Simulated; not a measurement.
# GaN (F-43m): Cu_i (void), q = +1

Wanted: the geometry of Cu_i (void) at charge +1 in GaN (F-43m), and the states that it brings. We take a cell of 54 host atoms with 1 Cu put in.

Calculated with an electronic-structure code; plane-wave PAW DFT, r2SCAN; relaxation and single points of a defect supercell at fixed charge in a uniform background.

## (1) The structure

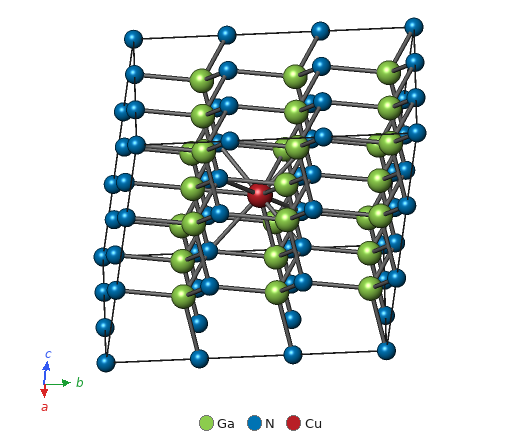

Start, viewed slightly off an axis; gallium green, nitrogen blue, copper red. Bonds to atoms that aren't drawn are left out. Some periodic images of atoms are drawn too.

The cell holds 55 atoms: 27 Ga, 27 N and 1 Cu. Its edges and angles: a = 9.542 Å, b = 9.542 Å, c = 9.542 Å, α = 60.0°, β = 60.0°, γ = 60.0°. It derives from GaN (space group F-43m). Nearest the centre at fractional (0.250, 0.250, 0.917): Cu55 at 0.00 Å, Ga25 at 1.95 Å, Ga7 at 1.95 Å, Ga19 at 1.95 Å, Ga29 at 1.95 Å, N20 at 2.25 Å, N8 at 2.25 Å, N2 at 2.25 Å. The cell carries charge +1.

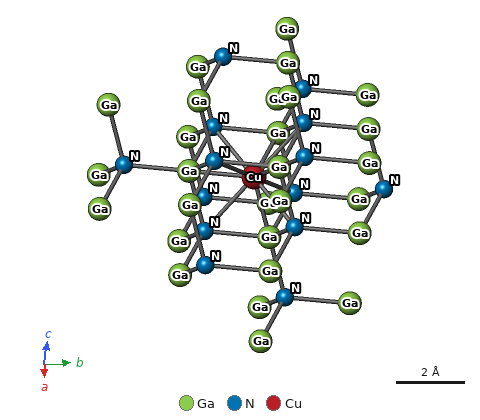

The atoms within 5 Å of the centre.

Coordinates:

```xyz
55
Lattice="0.0000 6.7473 6.7473 6.7473 0.0000 6.7473 6.7473 6.7473 0.0000" Properties=species:S:1:pos:R:3 pbc="T T T"
Ga    0.0000    0.0000    0.0000
N     1.1245    1.1245    1.1245
Ga    2.2491    2.2491    0.0000
N     3.3736    3.3736    1.1245
Ga    4.4982    4.4982    0.0000
N     5.6227    5.6227    1.1245
Ga    2.2491    0.0000    2.2491
N     3.3736    1.1245    3.3736
Ga    4.4982    2.2491    2.2491
N     5.6227    3.3736    3.3736
Ga    6.7473    4.4982    2.2491
N     7.8718    5.6227    3.3736
Ga    4.4982    0.0000    4.4982
N     5.6227    1.1245    5.6227
Ga    6.7473    2.2491    4.4982
N     7.8718    3.3736    5.6227
Ga    8.9964    4.4982    4.4982
N    10.1209    5.6227    5.6227
Ga    0.0000    2.2491    2.2491
N     1.1245    3.3736    3.3736
Ga    2.2491    4.4982    2.2491
N     3.3736    5.6227    3.3736
Ga    4.4982    6.7473    2.2491
N     5.6227    7.8718    3.3736
Ga    2.2491    2.2491    4.4982
N     3.3736    3.3736    5.6227
Ga    4.4982    4.4982    4.4982
N     5.6227    5.6227    5.6227
Ga    6.7473    6.7473    4.4982
N     7.8718    7.8718    5.6227
Ga    4.4982    2.2491    6.7473
N     5.6227    3.3736    7.8718
Ga    6.7473    4.4982    6.7473
N     7.8718    5.6227    7.8718
Ga    8.9964    6.7473    6.7473
N    10.1209    7.8718    7.8718
Ga    0.0000    4.4982    4.4982
N     1.1245    5.6227    5.6227
Ga    2.2491    6.7473    4.4982
N     3.3736    7.8718    5.6227
Ga    4.4982    8.9964    4.4982
N     5.6227   10.1209    5.6227
Ga    2.2491    4.4982    6.7473
N     3.3736    5.6227    7.8718
Ga    4.4982    6.7473    6.7473
N     5.6227    7.8718    7.8718
Ga    6.7473    8.9964    6.7473
N     7.8718   10.1209    7.8718
Ga    4.4982    4.4982    8.9964
N     5.6227    5.6227   10.1209
Ga    6.7473    6.7473    8.9964
N     7.8718    7.8718   10.1209
Ga    8.9964    8.9964    8.9964
N    10.1209   10.1209   10.1209
Cu    7.8718    7.8718    3.3736
```

The host's dielectric constants go in as inputs: 6.00 for the electrons alone, 10.56 with the ions, computed on the host (DFPT, PBEsol, on the r2SCAN cell), and a cell off the functional's own equilibrium shifts the ionic part.

The cell's shortest repeat is 9.5 Å.

## (2) Relaxing the atoms, r2SCAN

Each atom starts 0.05 Å or so off its site in a random direction: a symmetric start keeps its symmetry, and would miss off-centre moves and Jahn–Teller distortions. Forces are taken on a 2×2×2 shifted mesh. The cell holds 1 electron fewer than the neutral one, with a uniform background that keeps it neutral on the whole.

The input, qp1.relax/input.yaml:

```yaml
crystal:
  lattice:
    - [0.0, 6.74729083, 6.74729083]
    - [6.74729083, 0.0, 6.74729083]
    - [6.74729083, 6.74729083, 0.0]
  atoms:
    - { symbol: Ga, position: [0.0, 0.0, 0.0] }
    - { symbol: "N", position: [0.08333333, 0.08333333, 0.08333333] }
    - { symbol: Ga, position: [0.0, 0.0, 0.33333333] }
    - { symbol: "N", position: [0.08333333, 0.08333333, 0.41666667] }
    - { symbol: Ga, position: [0.0, 0.0, 0.66666667] }
    - { symbol: "N", position: [0.08333333, 0.08333333, 0.75] }
    - { symbol: Ga, position: [0.0, 0.33333333, 0.0] }
    - { symbol: "N", position: [0.08333333, 0.41666667, 0.08333333] }
    - { symbol: Ga, position: [0.0, 0.33333333, 0.33333333] }
    - { symbol: "N", position: [0.08333333, 0.41666667, 0.41666667] }
    - { symbol: Ga, position: [0.0, 0.33333333, 0.66666667] }
    - { symbol: "N", position: [0.08333333, 0.41666667, 0.75] }
    - { symbol: Ga, position: [0.0, 0.66666667, 0.0] }
    - { symbol: "N", position: [0.08333333, 0.75, 0.08333333] }
    - { symbol: Ga, position: [0.0, 0.66666667, 0.33333333] }
    - { symbol: "N", position: [0.08333333, 0.75, 0.41666667] }
    - { symbol: Ga, position: [0.0, 0.66666667, 0.66666667] }
    - { symbol: "N", position: [0.08333333, 0.75, 0.75] }
    - { symbol: Ga, position: [0.33333333, 0.0, 0.0] }
    - { symbol: "N", position: [0.41666667, 0.08333333, 0.08333333] }
    - { symbol: Ga, position: [0.33333333, 0.0, 0.33333333] }
    - { symbol: "N", position: [0.41666667, 0.08333333, 0.41666667] }
    - { symbol: Ga, position: [0.33333333, 0.0, 0.66666667] }
    - { symbol: "N", position: [0.41666667, 0.08333333, 0.75] }
    - { symbol: Ga, position: [0.33333333, 0.33333333, 0.0] }
    - { symbol: "N", position: [0.41666667, 0.41666667, 0.08333333] }
    - { symbol: Ga, position: [0.33333333, 0.33333333, 0.33333333] }
    - { symbol: "N", position: [0.41666667, 0.41666667, 0.41666667] }
    - { symbol: Ga, position: [0.33333333, 0.33333333, 0.66666667] }
    - { symbol: "N", position: [0.41666667, 0.41666667, 0.75] }
    - { symbol: Ga, position: [0.33333333, 0.66666667, 0.0] }
    - { symbol: "N", position: [0.41666667, 0.75, 0.08333333] }
    - { symbol: Ga, position: [0.33333333, 0.66666667, 0.33333333] }
    - { symbol: "N", position: [0.41666667, 0.75, 0.41666667] }
    - { symbol: Ga, position: [0.33333333, 0.66666667, 0.66666667] }
    - { symbol: "N", position: [0.41666667, 0.75, 0.75] }
    - { symbol: Ga, position: [0.66666667, 0.0, 0.0] }
    - { symbol: "N", position: [0.75, 0.08333333, 0.08333333] }
    - { symbol: Ga, position: [0.66666667, 0.0, 0.33333333] }
    - { symbol: "N", position: [0.75, 0.08333333, 0.41666667] }
    - { symbol: Ga, position: [0.66666667, 0.0, 0.66666667] }
    - { symbol: "N", position: [0.75, 0.08333333, 0.75] }
    - { symbol: Ga, position: [0.66666667, 0.33333333, 0.0] }
    - { symbol: "N", position: [0.75, 0.41666667, 0.08333333] }
    - { symbol: Ga, position: [0.66666667, 0.33333333, 0.33333333] }
    - { symbol: "N", position: [0.75, 0.41666667, 0.41666667] }
    - { symbol: Ga, position: [0.66666667, 0.33333333, 0.66666667] }
    - { symbol: "N", position: [0.75, 0.41666667, 0.75] }
    - { symbol: Ga, position: [0.66666667, 0.66666667, 0.0] }
    - { symbol: "N", position: [0.75, 0.75, 0.08333333] }
    - { symbol: Ga, position: [0.66666667, 0.66666667, 0.33333333] }
    - { symbol: "N", position: [0.75, 0.75, 0.41666667] }
    - { symbol: Ga, position: [0.66666667, 0.66666667, 0.66666667] }
    - { symbol: "N", position: [0.75, 0.75, 0.75] }
    - { symbol: Cu, position: [0.25, 0.25, 0.916667] }
  host:
    repeats: [3, 3, 3]
    atoms:
      - { symbol: Ga, position: [0.0, 0.0, 0.0] }
      - { symbol: "N", position: [0.25, 0.25, 0.25] }
total_charge: 1
basis:
  ecutwfc: 500
  xc_grid: 2
hamiltonian:
  xc: r2scan
  pseudopotentials: { kind: paw, paw: { folder: soft_1 } }
kpoints:
  mp_grid: { grid: [2, 2, 2], shift: [0.5, 0.5, 0.5] }
scf:
  occupations: { method: fixed }
  max_iter: 80
output:
  forces: true
  charged_corrections:
    epsilon: 6.0
    static_epsilon: 10.56
    defect_position: [0.25, 0.25, 0.916667]
relax:
  f_tol: 0.02
  max_steps: 80
  random_displacement: { amplitude: 0.05, seed: 9886 }
checkpoint:
  write: "../qp1.relax.run"
  compress: false
  write_wavefunctions: true
  write_every: 100000
```

Command:

```
> dft run input.yaml --threads 4 --pin off --max-ram 15073MiB --backend cpu --events-out ev --progress --plain --runs-dir out
```

Numbers of over 12 decimals in the logs are rounded to 6 here.

The log of the run:

```text
[... repeated set-up lines and file paths are left out, and long positions are rounded to six places ...]
Engine: dft, aarch64-unknown-linux-gnu
Pseudopotentials: kind: paw
Pseudopotential: Ga, paw, valence charge 13, recommended cutoff 500 eV (meta_gga), soft_1/Ga.paw
Pseudopotential: N, paw, valence charge 5, recommended cutoff 500 eV (meta_gga), soft_1/N.paw
Pseudopotential: Cu, paw, valence charge 19, recommended cutoff 500 eV (meta_gga), soft_1/Cu.paw
Functional definition: r2SCAN
  parameter k0 = 0.174
  parameter k1 = 0.065
  parameter a1 = 4.9479
  exchange = r2scan_x(k0 = k0, k1 = k1, a1 = a1)
  correlation = r2scan_c
Crystal: 55 atoms, lattice volume = 614.353 Å³
Basis set: ecut = 500 eV, 15593 PW (Γ), exchange–correlation on 144×144×144 points (8 copies of the dense FFT grid, shifted against one another)
Bands: 307, of which v1, the nominal top of the filled ones, is band 252 counted from 1 (251 counted from 0)
Symmetry: 1 space group operations
k-points: 4 of 8 (time reversal used)
Non-local potential: Ga, projectors of the file, l = 0: 2, l = 1: 2, l = 2: 3, l = 3: 1
Non-local potential: N, projectors of the file, l = 0: 2, l = 1: 2, l = 2: 1
Non-local potential: Cu, projectors of the file, l = 0: 3, l = 1: 2, l = 2: 3, l = 3: 1
PAW form: soft (Blöchl's): semilocal exchange-correlation on the pseudo side does not see the compensation charge
PAW frozen core: Ga, regenerated for the run's functional (the file was generated under x = pbe(κ = 0.804, μ = 0.219515), c = pbe(β = 0.066725))
PAW frozen core: N, regenerated for the run's functional (the file was generated under x = pbe(κ = 0.804, μ = 0.219515), c = pbe(β = 0.066725))
PAW frozen core: Cu, regenerated for the run's functional (the file was generated under x = pbe(κ = 0.804, μ = 0.219515), c = pbe(β = 0.066725))
PAW one-centre angular grid: Ga, 590 points (default); XC on 160 Gauss nodes
PAW one-centre angular grid: N, 302 points (default); XC on 160 Gauss nodes
PAW one-centre angular grid: Cu, 590 points (default); XC on 160 Gauss nodes
Initial density: superposition of atomic densities (chi_scale 0.1, normalization cell, long waves kept (reshape's long-wave potential 0.17 eV rms))
Initial wavefunctions: pseudopotential atomic-orbital guess
Functional: x = r2scan, c = r2scan; τ floored in thin density (d = 2e-4 eV/Å³)
SCF iter   1: F=—  HF=-119408.749222 eV  |F-HF|=—  |Δ(HF+E_count)|=         —  Δρ=1.20e-1  dr2=6.90e1  dr2_τ=7.52e0  ethr=3.10e-3  ⟨swp⟩=5.0  Hψ=3251  notcnv=0  defer=212
preconditioner: auto → Resta (q_TF=auto, 2.640 Å⁻¹)  ε∞=4.5  [insulator: Δε(μ)=2.980 eV  Ē_g=17.890 eV  n_scr=180 (ndim 8)  ℏωp=33.4 eV  f_vac=0.000  ε∞_Penn≈4.5]
SCF iter   2: F=—  HF=-119393.626312 eV  |F-HF|=—  |Δ(HF+E_count)|=    1.51e1  Δρ=5.33e-2  dr2=1.02e1  dr2_τ=9.26e-1  ethr=3.10e-3  ⟨swp⟩=3.0  Hψ=2357  notcnv=0  defer=212
SCF iter   3: F=—  HF=-119394.365090 eV  |F-HF|=—  |Δ(HF+E_count)|=   7.39e-1  Δρ=2.01e-2  dr2=1.92e0  dr2_τ=1.12e-1  ethr=2.03e-3  ⟨swp⟩=2.0  Hψ=2041  notcnv=0  defer=208
SCF iter   4: F=—  HF=-119394.495686 eV  |F-HF|=—  |Δ(HF+E_count)|=   1.31e-1  Δρ=1.74e-2  dr2=1.08e0  dr2_τ=3.52e-2  ethr=3.82e-4  ⟨swp⟩=3.0  Hψ=2378  notcnv=0  defer=210
SCF iter   5: F=—  HF=-119394.154782 eV  |F-HF|=—  |Δ(HF+E_count)|=   3.41e-1  Δρ=4.08e-3  dr2=6.41e-2  dr2_τ=2.49e-3  ethr=2.15e-4  ⟨swp⟩=3.0  Hψ=2312  notcnv=0  defer=212
SCF iter   6: F=—  HF=-119394.189245 eV  |F-HF|=—  |Δ(HF+E_count)|=   3.45e-2  Δρ=1.60e-3  dr2=1.32e-2  dr2_τ=7.76e-4  ethr=1.27e-5  ⟨swp⟩=2.2  Hψ=2282  notcnv=0  defer=212
SCF iter   7: F=—  HF=-119394.187210 eV  |F-HF|=—  |Δ(HF+E_count)|=   2.03e-3  Δρ=5.65e-4  dr2=1.59e-3  dr2_τ=3.44e-5  ethr=2.62e-6  ⟨swp⟩=2.0  Hψ=2023  notcnv=0  defer=212
SCF iter   8: F=—  HF=-119394.187127 eV  |F-HF|=—  |Δ(HF+E_count)|=   8.23e-5  Δρ=1.24e-4  dr2=5.03e-5  dr2_τ=3.62e-6  ethr=3.15e-7  ⟨swp⟩=2.0  Hψ=2091  notcnv=0  defer=209
SCF iter   9: F=—  HF=-119394.187157 eV  |F-HF|=—  |Δ(HF+E_count)|=   2.91e-5  Δρ=7.48e-5  dr2=1.88e-5  dr2_τ=7.29e-7  ethr=1.98e-9  ⟨swp⟩=4.5  Hψ=4258  notcnv=0
SCF iter  10: F=-119394.187155 eV  HF=-119394.187160 eV  |F-HF|=4.85e-6  |Δ(HF+E_count)|=   3.00e-6  Δρ=3.72e-5  dr2=5.65e-6  dr2_τ=4.40e-7  ethr=1.98e-9  ⟨swp⟩=4.0  Hψ=4007  notcnv=0
SCF 1 converged in 10 iterations: F = -119394.187155 eV  dr2 = 5.65e-6
  greatest PAW one-centre occupation: 1.002 electrons in one spin orbital (limit 2), on the Cu atom at site 54 (counted from 0), in its partial waves of l = 0
relax step   1: F+E_penalty+E_count = -119394.18715476 eV  Δ(F+E_penalty+E_count) = +0.000e0 eV  max|allowed force component| = 6.593e0 eV/Å  Δτ_max = 0.0000 Å  (10 SCF iters, dr2 threshold 1.00e-5 eV, accepted)
[... the SCF cycles and remarks between the steps are left out from here to the last step ...]
relax step   2: F+E_penalty+E_count = -119398.33025302 eV  Δ(F+E_penalty+E_count) = -4.143e0 eV  max|allowed force component| = 2.203e0 eV/Å  Δτ_max = 0.1843 Å  (8 SCF iters, dr2 threshold 1.00e-4 eV, accepted)
relax step   3: F+E_penalty+E_count = -119399.01425858 eV  Δ(F+E_penalty+E_count) = -6.840e-1 eV  max|allowed force component| = 7.747e-2 eV/Å  Δτ_max = 0.0820 Å  (7 SCF iters, dr2 threshold 1.00e-4 eV, accepted)
relax step   4: F+E_penalty+E_count = -119399.01570680 eV  Δ(F+E_penalty+E_count) = -1.448e-3 eV  max|allowed force component| = 2.016e-2 eV/Å  Δτ_max = 0.0373 Å  (8 SCF iters, accepted)
SCF iter   1: F=—  HF=-119399.012842 eV  |F-HF|=—  |Δ(HF+E_count)|=         —  Δρ=5.81e-4  dr2=7.55e-4  dr2_τ=5.32e-3  ethr=1.52e-6  ⟨swp⟩=4.8  Hψ=2800  notcnv=0  defer=212
SCF iter   2: F=—  HF=-119399.015810 eV  |F-HF|=—  |Δ(HF+E_count)|=   2.97e-3  Δρ=2.98e-4  dr2=1.49e-4  dr2_τ=4.83e-6  ethr=1.50e-7  ⟨swp⟩=2.0  Hψ=2360  notcnv=0  defer=212
SCF iter   3: F=—  HF=-119399.015859 eV  |F-HF|=—  |Δ(HF+E_count)|=   4.98e-5  Δρ=7.09e-5  dr2=1.40e-5  dr2_τ=1.60e-6  ethr=2.97e-8  ⟨swp⟩=2.0  Hψ=2039  notcnv=0  defer=197
SCF iter   4: F=—  HF=-119399.015824 eV  |F-HF|=—  |Δ(HF+E_count)|=   3.57e-5  Δρ=2.98e-5  dr2=3.78e-6  dr2_τ=1.36e-7  ethr=2.78e-9  ⟨swp⟩=2.0  Hψ=2039  notcnv=0  defer=197
SCF iter   5: F=—  HF=-119399.015824 eV  |F-HF|=—  |Δ(HF+E_count)|=   7.68e-7  Δρ=3.07e-5  dr2=3.46e-6  dr2_τ=8.20e-8  ethr=7.51e-10  ⟨swp⟩=2.0  Hψ=2039  notcnv=0  defer=197
SCF iter   6: F=—  HF=-119399.015823 eV  |F-HF|=—  |Δ(HF+E_count)|=   8.95e-7  Δρ=4.77e-6  dr2=1.04e-7  dr2_τ=1.39e-8  ethr=6.86e-10  ⟨swp⟩=2.0  Hψ=2039  notcnv=0  defer=197
SCF iter   7: F=-119399.015823 eV  HF=-119399.015823 eV  |F-HF|=1.75e-8  |Δ(HF+E_count)|=   3.61e-9  Δρ=1.72e-6  dr2=1.33e-8  dr2_τ=8.54e-10  ethr=1.98e-11  ⟨swp⟩=4.0  Hψ=3464  notcnv=0
SCF 5 converged in 7 iterations: F = -119399.015823 eV  dr2 = 1.33e-8
relax step   5: F+E_penalty+E_count = -119399.01582346 eV  Δ(F+E_penalty+E_count) = -1.167e-4 eV  max|allowed force component| = 2.266e-3 eV/Å  Δτ_max = 0.0094 Å  (7 SCF iters, accepted)
NSCF: frozen V_eff on 4 k-points
the band table was solved once a step of the walk had ended and its energy, with any forces and stress, was formed, with the checks that follow a solve (4698 applications of the Hamiltonian). They found nothing against the state; [...]
iter 1 solved again at ethr=2.64e-12 eV; its pass at ethr=3.10e-3 eV (dr2=1.33e-8 eV) is discarded
SCF iter   1: F=—  HF=-119399.015823 eV  |F-HF|=—  |Δ(HF+E_count)|=         —  Δρ=1.72e-6  dr2=1.33e-8  dr2_τ=8.55e-10  ethr=2.64e-12  ⟨swp⟩=2.5  Hψ=4357  notcnv=0
SCF iter   2: F=-119399.015823 eV  HF=-119399.015823 eV  |F-HF|=7.76e-9  |Δ(HF+E_count)|=   1.36e-8  Δρ=1.09e-6  dr2=5.57e-9  dr2_τ=1.70e-10  ethr=2.63e-12  ⟨swp⟩=3.0  Hψ=3256  notcnv=0
SCF 6 converged in 2 iterations: F = -119399.015823 eV  dr2 = 5.57e-9
NSCF: frozen V_eff on 4 k-points
the band table was solved once a step of the walk had ended and its energy, with any forces and stress, was formed, with the checks that follow a solve (3648 applications of the Hamiltonian). They found nothing against the state; [...]
SCF converged after 2 iterations
Free energy (F): -119399.015823 eV
Harris-Foulkes:  -119399.015823 eV  (|F-HF|=7.76e-9)
Internal energy: -119399.015823 eV  (E = F + TS)
E sigma→0 (E₀):  -119399.015823 eV
Fermi energy:    10.351765 eV
--- Per-component energies (eV) ---
  E_band       = -736.187233
  E_kinetic    = 6753.254384
  E_local      = -44371.722964  (includes V_loc(G=0)·N_el)
  E_nonlocal   = -513.847751
  E_hartree    = 27031.374271
  E_xc         = -3185.301844
  E_vxc        = -3863.852065  (∫ρ·V_xc dr)
  E_paw        = -59660.990403  (= ΣΔE_a)
  E_vpaw       = -13014.057943  (= ΣTr[D̂ρ^β])
  E_aug_tail   = 0.000989  (compensation charges beyond the density's cutoff)
  E_vtau       = 211.290055  (kinetic-family band-sum trace: ∫τ·v_τ [+ j·A + Jᵃ·Aᵃ] dr)
  E_ewald      = -45433.050384
  E_core_change = -18.732121  (= ΣΔE_core)
  E_smearing   = -0.000000  (= −TS)
  E_closure    = -0.000000  (closes the sum)
  E_deformation_potential = 18.515173  (in the stress; not in F)
  Σ components = -119399.015823   (vs F -119399.015823, Δ=0.00e0)
--- Forces (eV/Å), atoms counted from 1 ---
  atom   1  Ga     0.00012735    -0.00012266     0.00020356
  atom   2  N     -0.00055774     0.00021268    -0.00193167
  [... 4 atoms left out ...]
  atom   7  Ga     0.00017132     0.00004943    -0.00003848
  atom   8  N      0.00192793     0.00034459     0.00028508
  [... 3 atoms left out ...]
  atom  12  N     -0.00066303    -0.00156318     0.00030720
  [... 6 atoms left out ...]
  atom  19  Ga     0.00082650    -0.00079697     0.00101890
  atom  20  N      0.00009540     0.00231315    -0.00037741
  [... 4 atoms left out ...]
  atom  25  Ga    -0.00143129    -0.00091297    -0.00106903
  [... 3 atoms left out ...]
  atom  29  Ga     0.00020866     0.00057408    -0.00038739
  atom  30  N      0.00010482    -0.00043036     0.00189448
  [... 24 atoms left out ...]
  atom  55  Cu     0.00064489     0.00020023    -0.00057286
  max |Σ_I F_I| component: 4.85e-3 eV/Å
--- Charged-cell corrections in eV (Makov–Payne, q = +1.000 e, ε = 10.560) ---
  F (periodic)     = -119399.015823  (uncorrected; the corrections below are reported, never added to it)
  E_corr1          = +0.231646  (monopole, q²α_M/2εL)
  F Makov-Payne    = -119398.784177  (F + E_corr1; no measured alignment; for a localised charge, not one spread in a band: unchecked)
  no potential alignment in this run, which stands beside a crystal: run the host's input off dft write-host-input, and read the two finished runs by dft place-levels (neither reads a slab, a wire or a sheet, whose cell leaves a vacuum)
--- Band table (eV) ---
  k-point 0: bands = ["-104.9859", "-60.8945", "-60.8899", "-60.8886", [... 299 left out ...] "19.2468", "19.3736", "20.2710", "20.2891"]
  k-point 1: bands = ["-104.9859", "-60.8945", "-60.8899", "-60.8886", [... 299 left out ...] "18.9164", "19.4512", "19.6675", "19.8888"]
  [... further k-points left out ...]
--- Relaxed structure (5 steps of the walk, 5 accepted, 0 SCFs on fresh bases) ---
  F+E_penalty+E_count = -119399.01582346 eV   max|allowed force component| = 2.266e-3 eV/Å
  atoms:
    - { symbol: Ga, position: [-0.000567, 0.000525, -0.001150] }
    - { symbol: N, position: [0.081920, 0.082984, 0.084234] }
    [... 4 atoms left out ...]
    - { symbol: Ga, position: [-0.026237, 0.342979, 0.008278] }
    - { symbol: N, position: [0.082019, 0.418966, 0.084260] }
    [... 3 atoms left out ...]
    - { symbol: N, position: [0.081922, 0.418943, 0.748270] }
    [... 6 atoms left out ...]
    - { symbol: Ga, position: [0.341895, -0.025309, 0.008359] }
    - { symbol: N, position: [0.417846, 0.083113, 0.084262] }
    [... 4 atoms left out ...]
    - { symbol: Ga, position: [0.342112, 0.343282, 0.008578] }
    [... 3 atoms left out ...]
    - { symbol: Ga, position: [0.341910, 0.343078, 0.639943] }
    - { symbol: N, position: [0.417852, 0.418973, 0.748395] }
    [... 24 atoms left out ...]
    - { symbol: Cu, position: [0.250310, 0.251136, 0.916358] }
```

It took 7.2 min on 4 threads of Arm Neoverse V1, shared host; peak memory 5.4 GiB; 28 min of CPU time.

(Part 1 of 2 ends here.)

[Logs are printed without paths, hosts, clocks, repeated set-up lines and the standing remarks that a program may print on its own settings, such as how far it seeks lower states.]

[Hosts, paths, dates, database ids (printed as entryN), source tags and the programs' standing remarks are cut or masked in the printed files.]

[A defect's name tells the site on which it was built; relaxed atoms can leave that site.]

[For some hosts the program warned that the k-mesh of the response run may be too coarse for force constants and the static dielectric constant; such warnings are not shown here.]
